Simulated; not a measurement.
Single-point calculation of InSb

System: InSb (4 atoms in the cell).
Method: DFT PBEsol, scalar-relativistic, plane waves, PAW, PAW set soft_1, no spin polarisation.

The structure derives from a Materials Project entry. Figures and captions count atoms from 1; the log counts them from 0 in places.

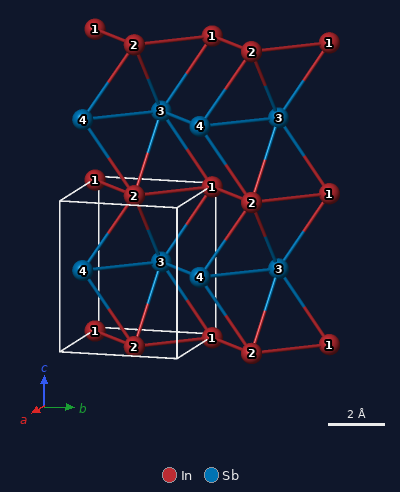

Fig. 1: The structure as given in the input (ball-and-stick view of the cell of the calculation, repeated 1 × 2 × 2, seen slightly off an axis; atoms are numbered from 1 in the order of the input). An atom can appear more than once, as a periodic image. Near neighbours in the periodic cell (some may lie outside the picture): In has 4 In at 3.02 to 3.20 Å and 4 Sb at 3.35 to 3.36 Å; Sb has 4 In at 3.35 to 3.36 Å and 4 Sb at 2.96 to 3.20 Å.

### Input
```yaml
crystal:
  lattice:
    - [-3.0173528359, 0.0, -3.1953196961]
    - [-3.0173528359, 0.0, 3.1953196961]
    - [0.0, 5.5874241783, 0.0]
  atoms:
    - { symbol: In, position: [0.1434626123, 1.0182670265, 0.0] }
    - { symbol: In, position: [0.643464142, 0.5182685562, 0.0] }
    - { symbol: Sb, position: [0.2407869055, 0.6159824913, 0.5] }
    - { symbol: Sb, position: [0.7315072483, 0.1067028341, 0.5] }
basis:
  ecutwfc: 420
kpoints:
  mp_grid: { grid: [10, 10, 8] }
hamiltonian:
  xc: pbesol
  pseudopotentials: { kind: paw, paw: { folder: soft_1 } }
scf:
  occupations: { method: gaussian, width: 0.15 }
output:
  forces: true
  stress: true
  eigenvalues: true
  write_density: true
  write_potential: true
  elf: true
  volumetric_format: npy
```

Run as:
```bash
dft run input.yaml --threads 4 --pin off --max-ram 8192MiB --backend cpu --events-out ev --progress --plain --runs-dir out
```

### The program's output
```
Warning: [file] the record states the generating functional pbe (its physics header spells it `PBE`), which answers neither for hamiltonian.xc's functional nor for the pbesol family's — results may be inconsistent (PPs are generated against a specific XC)
Warning: [file] the record states the generating functional pbe (its physics header spells it `PBE`), which answers neither for hamiltonian.xc's functional nor for the pbesol family's — results may be inconsistent (PPs are generated against a specific XC)
Engine: dft, aarch64-unknown-linux-gnu
Pseudopotentials: kind: paw
Pseudopotential: In, paw, valence charge 13, recommended cutoff 420 eV (normal), [file]
Pseudopotential: Sb, paw, valence charge 15, recommended cutoff 420 eV (normal), [file]
Functional definition: PBEsol
  exchange = pbesol_x
  correlation = pbesol_c
Crystal: 4 atoms, lattice volume = 107.741 Å³
Basis set: ecut = 420 eV, 2095 PW (Γ), exchange–correlation on 60×60×80 points (8 copies of the dense FFT grid, shifted against one another)
Bands: 34, of which v1, the nominal top of the filled ones, is band 28 counted from 1 (27 counted from 0)
Symmetry: 2 space group operations
Space group: Pm (ITA 6), of the structure as read, at distance tolerance 4.8e-5 Å
k-points: 260 of 800 (time reversal used)
Non-local potential: In, projectors of the file, l = 0: 2, l = 1: 2, l = 2: 2, l = 3: 1
Non-local potential: Sb, projectors of the file, l = 0: 2, l = 1: 2, l = 2: 2, l = 3: 1
PAW form: soft (Blöchl's): semilocal exchange-correlation on the pseudo side does not see the compensation charge
PAW frozen core: In, regenerated for the run's functional, and the local potential with it (the file was generated under x = pbe(κ = 0.804, μ = 0.2195149727645171), c = pbe(β = 0.06672455060314922))
PAW frozen core: Sb, regenerated for the run's functional, and the local potential with it (the file was generated under x = pbe(κ = 0.804, μ = 0.2195149727645171), c = pbe(β = 0.06672455060314922))
PAW one-centre angular grid: In, 590 points (default); XC on 64 Gauss nodes
PAW one-centre angular grid: Sb, 590 points (default); XC on 64 Gauss nodes
Initial density: superposition of atomic densities (chi_scale 0.1, normalization cell, long waves kept (reshape's long-wave potential 0.02 eV rms))
Initial wavefunctions: pseudopotential atomic-orbital guess
Functional: x = pbesol(κ = 0.804, μ = 0.12345679012345678), c = pbesol(β = 0.046)
SCF iter   1: F=—  HF=-23867.448374 eV  |F-HF|=—  |Δ(HF+E_count)|=         —  Δρ=2.07e-2  dr2=1.78e0  ethr=3.10e-3  ⟨swp⟩=7.0  Hψ=37405  notcnv=0
preconditioner: auto → Kerker (q_TF=auto, 2.446 Å⁻¹)  [metal: Δε(μ)=0.007 eV  Ē_g=13.063 eV  σ=0.150 eV  W_gap=0.03  n_scr=28 (ndim 8)  ℏωp=21.5 eV  f_vac=0.000  D(μ)=2.14/eV (n_scr^D=14)]
SCF iter   2: F=—  HF=-23867.171508 eV  |F-HF|=—  |Δ(HF+E_count)|=   2.77e-1  Δρ=1.26e-2  dr2=7.30e-1  ethr=3.10e-3  ⟨swp⟩=2.0  Hψ=11966  notcnv=0  defer=236
SCF iter   3: F=—  HF=-23866.994639 eV  |F-HF|=—  |Δ(HF+E_count)|=   1.77e-1  Δρ=2.02e-3  dr2=1.77e-2  ethr=1.30e-3  ⟨swp⟩=2.5  Hψ=11767  notcnv=0  defer=271
SCF iter   4: F=—  HF=-23866.992526 eV  |F-HF|=—  |Δ(HF+E_count)|=   2.11e-3  Δρ=1.00e-3  dr2=1.95e-3  ethr=3.15e-5  ⟨swp⟩=2.1  Hψ=12348  notcnv=0  defer=247
SCF iter   5: F=—  HF=-23866.992147 eV  |F-HF|=—  |Δ(HF+E_count)|=   3.79e-4  Δρ=2.48e-4  dr2=1.21e-4  ethr=3.48e-6  ⟨swp⟩=2.1  Hψ=12349  notcnv=0  defer=246
SCF iter   6: F=—  HF=-23866.992135 eV  |F-HF|=—  |Δ(HF+E_count)|=   1.29e-5  Δρ=5.94e-5  dr2=4.49e-6  ethr=2.16e-7  ⟨swp⟩=2.2  Hψ=14871  notcnv=0  defer=246
SCF iter   7: F=—  HF=-23866.992130 eV  |F-HF|=—  |Δ(HF+E_count)|=   4.95e-6  Δρ=1.59e-5  dr2=3.17e-7  ethr=8.02e-9  ⟨swp⟩=2.0  Hψ=13473  notcnv=0  defer=246
SCF iter   8: F=-23866.992130 eV  HF=-23866.992130 eV  |F-HF|=4.78e-9  |Δ(HF+E_count)|=   3.24e-8  Δρ=3.47e-6  dr2=1.38e-8  ethr=1.79e-10  ⟨swp⟩=14.2  Hψ=69274  notcnv=0
SCF 1 converged in 8 iterations: F = -23866.992130 eV  dr2 = 1.38e-8
  greatest PAW one-centre occupation: 0.996 electrons in one spin orbital (limit 2), on the Sb atom at site 2 (counted from 0), in its partial waves of l = 2
SCF converged after 8 iterations
Free energy (F): -23866.992130 eV
Harris-Foulkes:  -23866.992130 eV  (|F-HF|=4.78e-9)
Internal energy: -23866.970922 eV  (E = F + TS)
E sigma→0 (E₀):  -23866.981526 eV
Entropy (-TS):   -0.021208 eV (-5.302 meV/atom)
Fermi energy:    10.658944 eV
--- Per-component energies (eV) ---
  E_band       = -346.142167
  E_kinetic    = 759.816783
  E_local      = -4995.421151  (includes V_loc(G=0)·N_el)
  E_nonlocal   = 1438.048706
  E_hartree    = 2036.087301
  E_xc         = -482.750351
  E_vxc        = -364.107829  (∫ρ·V_xc dr)
  E_paw        = -17203.629878  (= ΣΔE_a)
  E_vpaw       = -1256.655942  (= ΣTr[D̂ρ^β])
  E_aug_tail   = 0.000534  (compensation charges beyond the density's cutoff)
  E_ewald      = -5420.258383
  E_core_change = 1.135517  (= ΣΔE_core)
  E_smearing   = -0.021208  (= −TS)
  E_closure    = 0.000000  (closes the sum)
  Σ components = -23866.992130   (vs F -23866.992130, Δ=0.00e0)
--- Forces (eV/Å), atoms counted from 1 ---
  atom   1  In     0.13048436     0.00000000     0.02455678
  atom   2  In     0.13053642     0.00000000    -0.02467663
  atom   3  Sb    -0.12017768     0.00000000     0.00004183
  atom   4  Sb    -0.14084984     0.00000000     0.00007812
  max |Σ_I F_I| component: 6.74e-6 eV/Å
--- Stress (GPa, compression-positive) ---
        2.320500       0.000000      -0.001025
        0.000000      -1.215482       0.000000
       -0.001025       0.000000      -0.669509
  P = ⅓ Tr σ = 0.1452 GPa (1.452 kbar)
--- Band table (eV; the first three rows and the last of 260) ---
  k-point 0: bands = ["-18.4819", "-18.3959", "-18.3544", "-18.3505", "-18.3308", "-18.3003", "-18.2905", "-18.2851", "-18.2702", "-18.2150", "-4.1621", "-3.9604", "-3.9231", "-3.8360", "-3.7965", "-3.6492", "-3.6039", "-3.5820", "-3.5072", "-3.3137", "-1.2565", "4.3042", "4.4069", "5.9978", "7.1964", "7.4681", "9.9422", "11.6747", "11.8784", "12.0822", "13.4074", "14.2471", "15.2662", "15.3347"]
  k-point 1: bands = ["-18.4819", "-18.3959", "-18.3544", "-18.3504", "-18.3309", "-18.3003", "-18.2905", "-18.2851", "-18.2702", "-18.2150", "-4.1619", "-3.9602", "-3.9206", "-3.8366", "-3.7976", "-3.6495", "-3.6031", "-3.5822", "-3.5072", "-3.3137", "-1.2193", "3.7795", "4.4226", "6.7082", "7.2295", "7.5249", "9.9906", "11.1576", "11.5696", "12.3962", "13.4317", "13.8851", "15.3376", "15.7756"]
  k-point 2: bands = ["-18.4819", "-18.3958", "-18.3543", "-18.3504", "-18.3309", "-18.3003", "-18.2905", "-18.2851", "-18.2702", "-18.2150", "-4.1613", "-3.9597", "-3.9144", "-3.8383", "-3.8001", "-3.6503", "-3.6013", "-3.5827", "-3.5071", "-3.3136", "-1.1215", "3.0245", "4.4611", "7.3035", "7.6800", "8.0461", "10.1140", "10.5163", "10.9736", "12.4879", "13.1371", "13.6401", "15.0184", "15.4379"]
  k-point 259: bands = ["-18.4403", "-18.3716", "-18.3548", "-18.3539", "-18.3388", "-18.3219", "-18.2942", "-18.2822", "-18.2716", "-18.2404", "-4.0518", "-3.9114", "-3.8856", "-3.8729", "-3.7358", "-3.6355", "-3.6226", "-3.5847", "-3.5673", "-3.4876", "1.4450", "2.0871", "5.3365", "5.4610", "5.9641", "6.1396", "6.6016", "7.5457", "13.3245", "13.6366", "14.8752", "15.1064", "16.1384", "17.2913"]
```

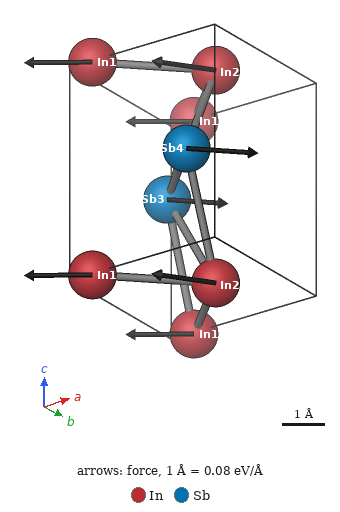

Fig. 2: Forces on the atoms as black arrows (ball-and-stick view of the cell of the calculation, seen at an oblique angle; atoms are numbered from 1 in the order of the input). The largest act on Sb4 (0.14 eV/Å); In1, In2 (0.13 eV/Å); Sb3 (0.12 eV/Å). The geometry is not a stationary point of this energy.

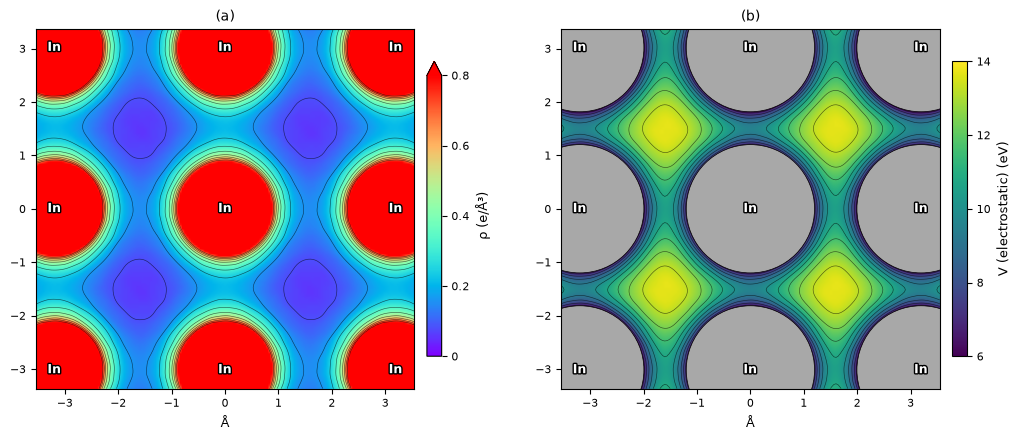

Fig. 3: (a) valence pseudo-density; (b) electrostatic potential energy of an electron on the (100) plane of the conventional cell. Grey discs, where drawn, cover atomic cores. Atoms in the plane: In. In–In (3.02 Å): ρ is about 0.21 e/Å³ halfway. In–In (3.20 Å): the density is about 0.15 e/Å³ at the midpoint. Away from the nuclei the density in this plane falls to 0.05 e/Å³ at its lowest. Outside the cores the potential energy rises away from the atoms and is highest about 2.1 Å from the nearest atoms; outside the discs it spans about 7 eV, and its zero is arbitrary. Core electrons are frozen (PAW), so the fields are smoothed inside the atomic spheres.

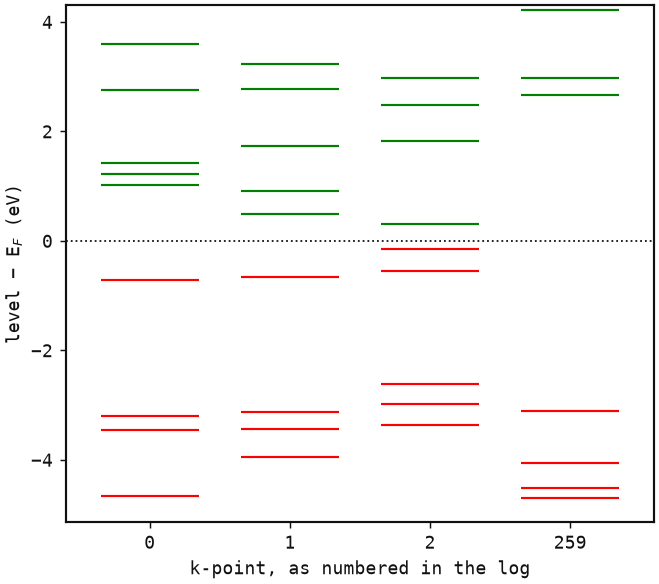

Fig. 4: Kohn–Sham levels near the Fermi level (dotted) at the few k-points that the log prints; levels within 0.02 eV of each other stand side by side. The system is metallic on the full mesh.

### Results in brief

| quantity | value |
| --- | --- |
| outcome | converged |
| space group (tolerance 0.01 Å) | Amm2 (38) |
| electrons treated | 56 |
| free energy | −23866.9921 eV |
| Fermi energy | 10.659 eV |
| gap on the k-point mesh | none (metallic) |
| pressure | 0.15 GPa |
| largest force (length of the vector) | 0.141 eV/Å |
| hardware | 4 threads of Arm Neoverse V1, 24 GiB of memory available, shared host |
| wall time | 29 s (CPU time 1.9 min) |
| peak memory | 0.9 GiB |

Warnings of the run: the PAW datasets were made with another functional.
